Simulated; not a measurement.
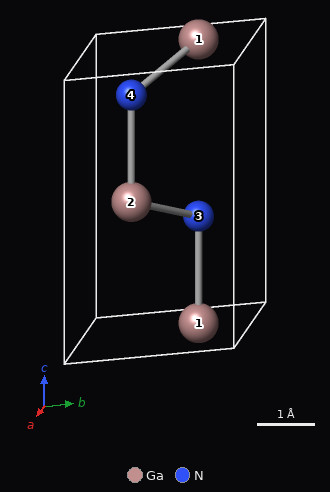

**Figure 1.** The structure (ball-and-stick view of the cell of the calculation, seen slightly off an axis; atoms are numbered from 1 in the order of the input). An atom can appear more than once, as a periodic image. Near neighbours in the periodic cell (some may lie outside the picture): Ga has 4 N at 1.95 Å; N has 4 Ga at 1.95 Å.

Wannier-function calculation of GaN

GaN (P6₃mc, 4 atoms in the cell), computed with maximally localised Wannier functions of r2SCAN bands, plane waves, PAW, no spin polarisation.

The structure derives from an entry of the Crystallography Open Database. The geometry comes from this level: r2SCAN. It belongs to a series of runs on one base structure; here: all s p, disentangled. Figures and captions count atoms from 1; the log counts them from 0 in places.

**The program's output**
```
scf.n_extra_bands = 16 over 18 filled bands (N_el = 36.0): the run solves 34 bands
Engine: dft, aarch64-unknown-linux-gnu
Pseudopotentials: kind: paw
Pseudopotential: Ga, paw, valence charge 13, recommended cutoff 500 eV (meta_gga), Ga.paw
Pseudopotential: N, paw, valence charge 5, recommended cutoff 500 eV (meta_gga), N.paw
Functional definition: r2SCAN
  parameter k0 = 0.174
  parameter k1 = 0.065
  parameter a1 = 4.9479
  exchange = r2scan_x(k0 = k0, k1 = k1, a1 = a1)
  correlation = r2scan_c
Crystal: 4 atoms, lattice volume = 45.486 Å³
Basis set: ecut = 500 eV, 1129 PW (Γ), exchange–correlation on 96×96×160 points (64 copies of the dense FFT grid, shifted against one another)
Bands: 34, of which v1, the nominal top of the filled ones, is band 18 counted from 1 (17 counted from 0)
Symmetry: 12 space group operations
Space group: P63mc (ITA 186), of the structure as read, at distance tolerance 3.6e-5 Å
k-points: 36 of 324 (time reversal used)
Non-local potential: Ga, projectors of the file, l = 0: 2, l = 1: 2, l = 2: 3, l = 3: 1
Non-local potential: N, projectors of the file, l = 0: 2, l = 1: 2, l = 2: 1
PAW form: soft (Blöchl's): semilocal exchange-correlation on the pseudo side does not see the compensation charge
PAW frozen core: Ga, regenerated for the run's functional (the file was generated under x = pbe(κ = 0.804, μ = 0.2195149727645171), c = pbe(β = 0.06672455060314922))
PAW frozen core: N, regenerated for the run's functional (the file was generated under x = pbe(κ = 0.804, μ = 0.2195149727645171), c = pbe(β = 0.06672455060314922))
PAW one-centre angular grid: Ga, 590 points (default); XC on 160 Gauss nodes
PAW one-centre angular grid: N, 302 points (default); XC on 160 Gauss nodes
Initial density: superposition of atomic densities (neutral atoms: chi_scale 0, normalization atom), corrected by the library's trained network
Initial wavefunctions: pseudopotential atomic-orbital guess
Functional: x = r2scan, c = r2scan; τ floored in thin density (d = 2e-4 eV/Å³)
SCF iter   1: F=—  HF=-8352.711431 eV  |F-HF|=—  |Δ(HF+E_count)|=         —  Δρ=1.25e-2  dr2=2.67e-2  dr2_τ=1.91e-1  ethr=1.77e-3  ⟨swp⟩=4.3  Hψ=4262  notcnv=0  defer=468
preconditioner: auto → Resta (q_TF=auto, 2.624 Å⁻¹)  ε∞=2.7  [insulator: Δε(μ)=2.312 eV  Ē_g=25.561 eV  n_scr=22 (ndim 8)  ℏωp=33.0 eV  f_vac=0.008  ε∞_Penn≈2.7]
SCF iter   2: F=—  HF=-8352.774656 eV  |F-HF|=—  |Δ(HF+E_count)|=   6.32e-2  Δρ=5.62e-3  dr2=8.99e-3  dr2_τ=3.25e-4  ethr=7.41e-5  ⟨swp⟩=2.1  Hψ=2238  notcnv=0  defer=501
SCF iter   3: F=—  HF=-8352.774147 eV  |F-HF|=—  |Δ(HF+E_count)|=   5.09e-4  Δρ=3.50e-3  dr2=2.11e-3  dr2_τ=1.13e-4  ethr=2.50e-5  ⟨swp⟩=3.0  Hψ=1587  notcnv=0  defer=502
SCF iter   4: F=—  HF=-8352.774214 eV  |F-HF|=—  |Δ(HF+E_count)|=   6.68e-5  Δρ=3.02e-4  dr2=2.14e-5  dr2_τ=1.35e-5  ethr=5.87e-6  ⟨swp⟩=2.9  Hψ=1441  notcnv=0  defer=502
SCF iter   5: F=—  HF=-8352.774228 eV  |F-HF|=—  |Δ(HF+E_count)|=   1.44e-5  Δρ=1.18e-4  dr2=2.70e-6  dr2_τ=3.60e-7  ethr=5.95e-8  ⟨swp⟩=2.3  Hψ=1547  notcnv=0  defer=298
SCF iter   6: F=—  HF=-8352.774232 eV  |F-HF|=—  |Δ(HF+E_count)|=   4.13e-6  Δρ=4.31e-5  dr2=8.86e-7  dr2_τ=4.36e-8  ethr=7.49e-9  ⟨swp⟩=2.6  Hψ=1569  notcnv=0  defer=300
SCF iter   7: F=—  HF=-8352.774232 eV  |F-HF|=—  |Δ(HF+E_count)|=   1.38e-7  Δρ=1.59e-5  dr2=1.16e-7  dr2_τ=1.00e-8  ethr=2.46e-9  ⟨swp⟩=2.1  Hψ=1357  notcnv=0  defer=299
SCF iter   8: F=-8352.774232 eV  HF=-8352.774232 eV  |F-HF|=2.03e-8  |Δ(HF+E_count)|=   1.80e-8  Δρ=8.26e-6  dr2=3.16e-8  dr2_τ=6.24e-10  ethr=2.78e-10  ⟨swp⟩=8.1  Hψ=5842  notcnv=0
SCF 1 converged in 8 iterations: F = -8352.774232 eV  dr2 = 3.16e-8
  greatest PAW one-centre occupation: 0.995 electrons in one spin orbital (limit 2), on the Ga atom at site 1 (counted from 0), in its partial waves of l = 2
```

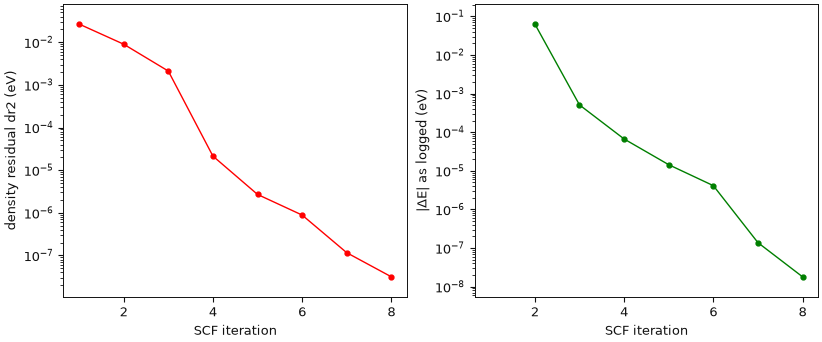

**Figure 2.** Convergence of the self-consistent field: density residual dr2 and size of the energy change against the SCF iteration. The residual falls at every step.

```
NSCF: frozen V_eff on 93 k-points
NSCF: frozen V_eff on 24 k-points
the Wannier pass solved 24 of the 144 points of its mesh, and has the states at the others by symmetry: states obtained by the crystal's operations at points that were solved too leave a residual of 3.22e-13 eV (read by the count's bands and the next), within 6.67e-6 eV
SCF converged after 8 iterations
Free energy (F): -8352.774232 eV
Harris-Foulkes:  -8352.774232 eV  (|F-HF|=2.03e-8)
Internal energy: -8352.774232 eV  (E = F + TS)
E sigma→0 (E₀):  -8352.774232 eV
Fermi energy:    9.486237 eV
--- Per-component energies (eV) ---
  E_band       = -29.667170
  E_kinetic    = 494.363909
  E_local      = -3904.084160  (includes V_loc(G=0)·N_el)
  E_nonlocal   = 952.977112
  E_hartree    = 1801.786770
  E_xc         = -243.546749
  E_vxc        = -287.262332  (∫ρ·V_xc dr)
  E_paw        = -4274.773620  (= ΣΔE_a)
  E_vpaw       = -904.919839  (= ΣTr[D̂ρ^β])
  E_aug_tail   = -0.000045  (compensation charges beyond the density's cutoff)
  E_vtau       = 15.681554  (kinetic-family band-sum trace: ∫τ·v_τ [+ j·A + Jᵃ·Aᵃ] dr)
  E_ewald      = -3178.132179
  E_core_change = -1.365269  (= ΣΔE_core)
  E_smearing   = -0.000000  (= −TS)
  E_closure    = -0.000000  (closes the sum)
  Σ components = -8352.774232   (vs F -8352.774232, Δ=0.00e0)
--- Band table (eV; the first three rows and the last of 36) ---
  k-point 0: bands = ["-7.3243", "-6.3460", "-4.4047", "-4.3894", "-4.3894", "-4.3221", "-4.3221", "-4.1097", "-4.1097", "-4.0124", "-4.0124", "-2.8753", "2.2938", "8.4188", "8.4188", "9.4502", "9.4862", "9.4862", "11.8368", "14.3204", "19.4570", "20.0857", "20.0857", "20.9713", "21.9892", "21.9892", "24.8791", "25.8782", "25.8782", "28.1869", "28.1869", "28.5947", "28.7907", "32.1769"]
  k-point 1: bands = ["-7.1491", "-6.4401", "-4.3844", "-4.3844", "-4.3448", "-4.3366", "-4.3366", "-4.0910", "-4.0910", "-4.0225", "-4.0225", "-3.3838", "3.3442", "7.9424", "8.5686", "8.5686", "9.3235", "9.3235", "13.0461", "14.4223", "19.0373", "19.7667", "20.1669", "20.1669", "21.4417", "21.4417", "25.4576", "26.7446", "26.7446", "28.0948", "29.1989", "29.1989", "30.9757", "32.3923"]
  k-point 2: bands = ["-6.7525", "-6.7525", "-4.3652", "-4.3652", "-4.3652", "-4.3652", "-4.0555", "-4.0555", "-4.0526", "-4.0526", "-4.0526", "-4.0526", "5.5577", "5.5577", "8.9396", "8.9396", "8.9396", "8.9396", "14.2666", "14.2666", "18.6820", "18.6820", "20.6063", "20.6063", "20.6063", "20.6063", "26.6775", "26.6775", "28.8281", "28.8281", "28.8281", "28.8281", "33.1466", "33.1466"]
  k-point 35: bands = ["-6.1576", "-6.1576", "-4.2545", "-4.2545", "-4.2392", "-4.2392", "-4.0893", "-4.0893", "-4.0707", "-4.0707", "-2.4641", "-2.4641", "3.2349", "3.2349", "5.1877", "5.1877", "7.9614", "7.9614", "16.5186", "16.5186", "17.3668", "17.3668", "19.3513", "19.3513", "24.2344", "24.2344", "24.5915", "24.5915", "28.4815", "28.4815", "33.0247", "33.0247", "35.6275", "35.6275"]
Wannier search: line search 1 of at most 3000: gauge-dependent spread (as the search counts it) 6.4471252 Å², largest recent change 4.3e0 Å² and fall left 6.0e-2 Å² against conv_tol 1.0e-8 Å², 0 stops escaped
```

**File rho_z.tsv**
```
# z_ang	rho[e/angstrom^3]
# format = dft-planar-average/11
# lattice	3.183149581	-0.000000000	0.000000000
# lattice	-1.591574791	2.756688401	0.000000000
# lattice	0.000000000	0.000000000	5.183625529
# sites	4
# site	31	0.000000000	1.837792268	-0.004597103
# site	31	1.591574791	0.918896134	2.587215661
# site	7	0.000000000	1.837792268	1.948456676
# site	7	1.591574791	0.918896134	4.540269440
0.000000	2.193362e0
0.129591	1.813033e0
0.259181	1.154411e0
0.388772	6.281189e-1
0.518363	3.484393e-1
0.647953	2.273514e-1
0.777544	1.788339e-1
0.907134	1.663283e-1
1.036725	1.784695e-1
1.166316	2.131739e-1
1.295906	2.723146e-1
1.425497	3.594284e-1
1.555088	4.708945e-1
1.684678	5.884263e-1
1.814269	6.932396e-1
1.943860	7.866581e-1
2.073450	9.001034e-1
2.203041	1.115726e0
2.332631	1.524445e0
2.462222	2.016267e0
2.591813	2.193362e0
2.721403	1.813033e0
2.850994	1.154411e0
2.980585	6.281189e-1
3.110175	3.484393e-1
3.239766	2.273514e-1
3.369357	1.788339e-1
3.498947	1.663283e-1
3.628538	1.784695e-1
3.758129	2.131739e-1
3.887719	2.723146e-1
4.017310	3.594284e-1
4.146900	4.708945e-1
4.276491	5.884263e-1
4.406082	6.932396e-1
4.535672	7.866581e-1
4.665263	9.001034e-1
4.794854	1.115726e0
4.924444	1.524445e0
5.054035	2.016267e0
```

**File v_z.tsv**
```
# z_ang	v_es[eV]	v_tot[eV]
# format = dft-planar-average/11
# xc	r2scan
# density_cutoff_ev	2000
# datasets	Ga=:simpson_from_first_knot:soft:shift=0	N=:simpson_from_first_knot:soft:shift=0
# lattice	3.183149581	-0.000000000	0.000000000
# lattice	-1.591574791	2.756688401	0.000000000
# lattice	0.000000000	0.000000000	5.183625529
# sites	4
# site	31	0.000000000	1.837792268	-0.004597103
# site	31	1.591574791	0.918896134	2.587215661
# site	7	0.000000000	1.837792268	1.948456676
# site	7	1.591574791	0.918896134	4.540269440
0.000000	2.803327e0	-1.047247e1
0.129591	3.629896e0	-8.817152e0
0.259181	4.227371e0	-7.323735e0
0.388772	5.011816e0	-5.523917e0
0.518363	6.089845e0	-3.348398e0
0.647953	7.496719e0	-1.227298e0
0.777544	9.103893e0	6.243001e-1
0.907134	1.056303e1	2.286386e0
1.036725	1.148704e1	3.048872e0
1.166316	1.179643e1	2.784396e0
1.295906	1.124729e1	1.573961e0
1.425497	9.647809e0	-9.394943e-1
1.555088	7.286164e0	-4.291699e0
1.684678	4.502042e0	-7.911150e0
1.814269	1.788802e0	-1.131373e1
1.943860	-2.100525e-1	-1.391510e1
2.073450	-1.095971e0	-1.520808e1
2.203041	-8.703091e-1	-1.525389e1
2.332631	1.656377e-1	-1.416699e1
2.462222	1.544863e0	-1.235189e1
2.591813	2.803327e0	-1.047247e1
2.721403	3.629896e0	-8.817152e0
2.850994	4.227371e0	-7.323735e0
2.980585	5.011816e0	-5.523917e0
3.110175	6.089845e0	-3.348398e0
3.239766	7.496719e0	-1.227298e0
3.369357	9.103893e0	6.243001e-1
3.498947	1.056303e1	2.286386e0
3.628538	1.148704e1	3.048872e0
3.758129	1.179643e1	2.784396e0
3.887719	1.124729e1	1.573961e0
4.017310	9.647809e0	-9.394943e-1
4.146900	7.286164e0	-4.291699e0
4.276491	4.502042e0	-7.911150e0
4.406082	1.788802e0	-1.131373e1
4.535672	-2.100525e-1	-1.391510e1
4.665263	-1.095971e0	-1.520808e1
4.794854	-8.703091e-1	-1.525389e1
4.924444	1.656377e-1	-1.416699e1
5.054035	1.544863e0	-1.235189e1
```

**File wannier.spreads.toml**
```
omega_i_ang2 = 19.32989057193737
omega_d_ang2 = 0.0849073061923579
omega_od_ang2 = 1.8288787374055004
omega_total_ang2 = 21.24367661553523
least_projectability = 0.46663754220873344
b_vectors_match_mmn = true
n_iter = 59
converged = true
rejected_fitted_steps = 0
dis_converged = true
dis_n_iter = 170
dis_n_moved = 0
dis_level_miss = 0.0006635035598550247

[[wannier]]
r = [1.5916094341390594, 0.702421079702254, 4.623327051729962]
spread = 0.9972548322220902

[[wannier]]
r = [-0.18750965621558338, 1.7296247307514039, 2.0315302705801837]
spread = 0.9972592737281385

[[wannier]]
r = [0.0000694406373167156, 2.054258328605249, 2.031545465112477]
spread = 0.9972594217428608

[[wannier]]
r = [1.7790316944650162, 1.0271440927488302, 4.623362286498326]
spread = 0.9972625944175135

[[wannier]]
r = [1.4040969740347462, 1.0270925239082174, 4.62338446430121]
spread = 0.9972634472755573

[[wannier]]
r = [0.18742410807509316, 1.72949183758249, 2.0315583326107394]
spread = 0.9972642708682349

[[wannier]]
r = [0.00001578415790775214, 1.8377941255075798, 1.7208304005625965]
spread = 1.0047725826995215

[[wannier]]
r = [1.5915613930510804, 0.91892604690929, 4.312641763619194]
spread = 1.0047749470423

[[wannier]]
r = [-0.6969431775048037, 2.24017258380406, 0.28444541267316203]
spread = 1.6354824140496573

[[wannier]]
r = [0.8946312849251628, 0.5165158759003503, 2.876257664354896]
spread = 1.6354831280827113

[[wannier]]
r = [0.0000006146016793263481, 1.0330315713878082, 0.28444489760609515]
spread = 1.6354842548949702

[[wannier]]
r = [2.288517970054441, 0.5165155231977141, 2.876257183158995]
spread = 1.6354842610830254

[[wannier]]
r = [1.5915752026924936, 1.7236568934635965, 2.876257638584323]
spread = 1.6354842909880603

[[wannier]]
r = [0.6969434708577288, 2.2401729203933565, 0.28444381688407616]
spread = 1.6354845695361524

[[wannier]]
r = [1.5915746499639518, 0.9188963395734667, 1.706099633153988]
spread = 1.7188309937200348

[[wannier]]
r = [-0.0000008069455791390748, 1.8377920553188742, -0.8857130750137757]
spread = 1.7188313331853182

[[curvature_check]]
after_line_search = 23
omega_tilde_before_ang2 = 3.5831512168175506
krylov_steps = 58
lowest_ritz_value_ang2 = -3.213910451838196
residual_ang2 = 3.0258271267209174e-17
settled = true
first_negative_step = 3
curvature_along_ang2 = -0.2774602666731205
angle_rad = 1.5707963267948966
omega_tilde_after_ang2 = 3.4141028824886357
outcome = "escaped"

[[curvature_check]]
after_line_search = 59
omega_tilde_before_ang2 = 1.9137860435978584
krylov_steps = 33
lowest_ritz_value_ang2 = 0.004246021953821587
residual_ang2 = 4.610073116706989e-11
settled = true
outcome = "no-negative-curvature"
```

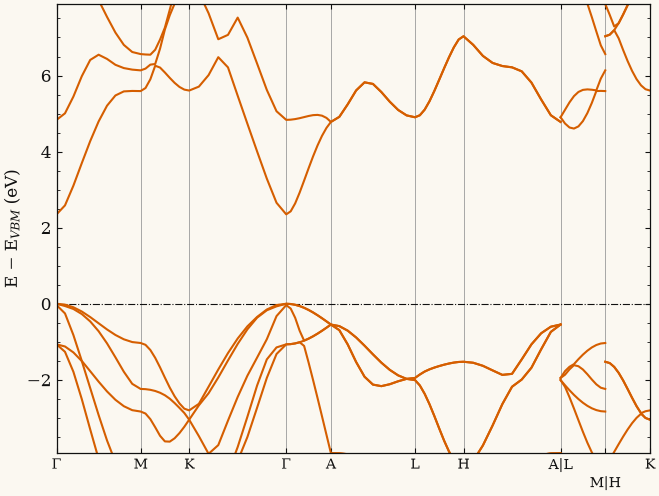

**Figure 3.** Band structure along Γ–M–K–Γ–A–L–H–A|L–M|H–K, with energies from the valence-band top. There is a gap of 2.35 eV on this path, direct, at Γ.

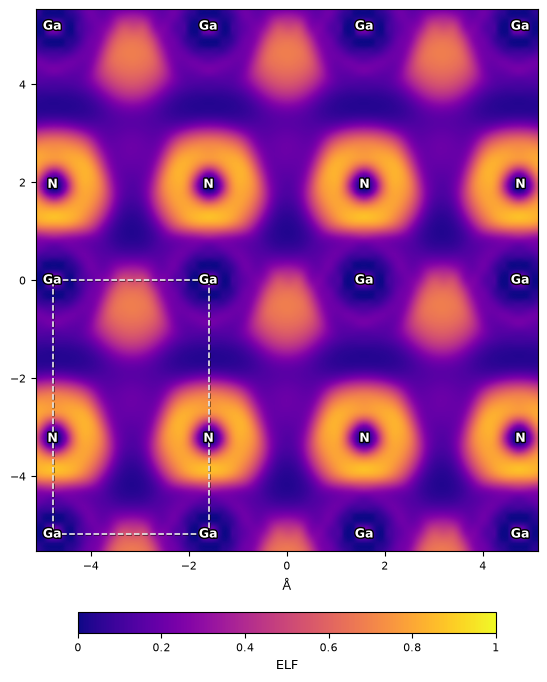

**Figure 4.** ELF on the (100) plane of the conventional cell. The section cuts through Ga and N sites. Ga–N (1.95 Å): the ELF is about 0.50 at the midpoint. Core electrons are frozen (PAW), so the fields are smoothed inside the atomic spheres.

The run was set up as follows.

**Input file**
```yaml
crystal:
  lattice:
    - [3.1831495813, 0.0, 0.0]
    - [-1.5915747906, 2.7566884014, 0.0]
    - [0.0, 0.0, 5.1836255286]
  atoms:
    - { symbol: Ga, position: [0.3333333333, 0.6666666667, -0.0008868509] }
    - { symbol: Ga, position: [0.6666666667, 0.3333333333, 0.4991131491] }
    - { symbol: "N", position: [0.3333333333, 0.6666666667, 0.3758868509] }
    - { symbol: "N", position: [0.6666666667, 0.3333333333, 0.8758868509] }
kpoints:
  mp_grid: { grid: [9, 9, 4] }
  band_path:
    path:
      - [[0.0, 0.0, 0.0], [0.5, 5.92566264044e-17, -3.915549525723e-19], [0.3333333333333, 0.3333333333333, -7.831099051445e-19], [0.0, 0.0, 0.0], [7.169763154219e-52, 9.224443834001e-36, 0.5], [0.5, 5.914590587259e-17, 0.5], [0.3333333333333, 0.3333333333333, 0.5], [7.169763154219e-52, 9.224443834001e-36, 0.5]]
      - [[0.5, 5.914590587259e-17, 0.5], [0.5, 5.92566264044e-17, -3.915549525723e-19]]
      - [[0.3333333333333, 0.3333333333333, 0.5], [0.3333333333333, 0.3333333333333, -7.831099051445e-19]]
    npoints: 10
hamiltonian:
  xc: r2scan
scf:
  occupations: { method: fixed }
  n_extra_bands: 16
output:
  forces: false
  stress: false
  eigenvalues: true
  wannier:
    kmesh: [6, 6, 4]
    projections:
      - { species: "N", l: s, shell: 2 }
      - { species: "N", l: p, shell: 2 }
      - { species: Ga, l: s, shell: 4 }
      - { species: Ga, l: p, shell: 4 }
    minimise: true
    write_hr: true
    conv_tol: 1.0e-08
    max_iter: 3000
    disentanglement: { window: [-16.51, 27.84], frozen_window: [1.49, 13.34] }
  write_density: true
  write_potential: true
  elf: true
  volumetric_format: npy
```

**File wannier.win**
```
! dft wannier90 interface
! projections by site (counted from 0) and shell: 2 2S, 3 2S, 2 2P, 3 2P, 0 4S, 1 4S, 0 4P, 1 4P
! states of the run's bands (counted from 1): 1-2, 13-29
num_bands = 19
num_wann  = 16
num_iter  = 2000
conv_tol = 1e-8
conv_window = 5
dis_win_min = -16.51
dis_win_max = 27.84
dis_froz_min = 1.49
dis_froz_max = 13.34
dis_num_iter = 10000
guiding_centres = true
write_hr = true

begin unit_cell_cart
Ang
        3.183149581270209  -2.8867611590191926e-11                      0.0
      -1.5915747906101048        2.756688401440233                      0.0
                      0.0                      0.0             5.1836255286
end unit_cell_cart

begin atoms_frac
Ga        0.3333333333333333       0.6666666666666666            -0.0008868509
Ga        0.6666666666666666       0.3333333333333333             0.4991131491
N         0.3333333333333333       0.6666666666666666             0.3758868509
N         0.6666666666666666       0.3333333333333333             0.8758868509
end atoms_frac

mp_grid = 6 6 4
```

Launch command:
```bash
dft run input.yaml --threads 4 --pin off --max-ram 3686MiB --backend cpu --events-out ev --progress --plain --runs-dir out
```

**Key numbers**

| quantity | value |
| --- | --- |
| outcome | converged |
| space group (tolerance 0.01 Å) | P6₃mc (186) |
| electrons treated | 36 |
| free energy | −8352.7742 eV |
| total spread of the Wannier functions | 21.244 Å² |
| Fermi energy | 9.486 eV |
| gap on the k-point mesh | 2.35 eV |
| hardware | 4 threads of Arm Neoverse V1, 24 GiB of memory available, shared host |
| wall time | 9.9 s (CPU time 36 s) |
| peak memory | 0.48 GiB |
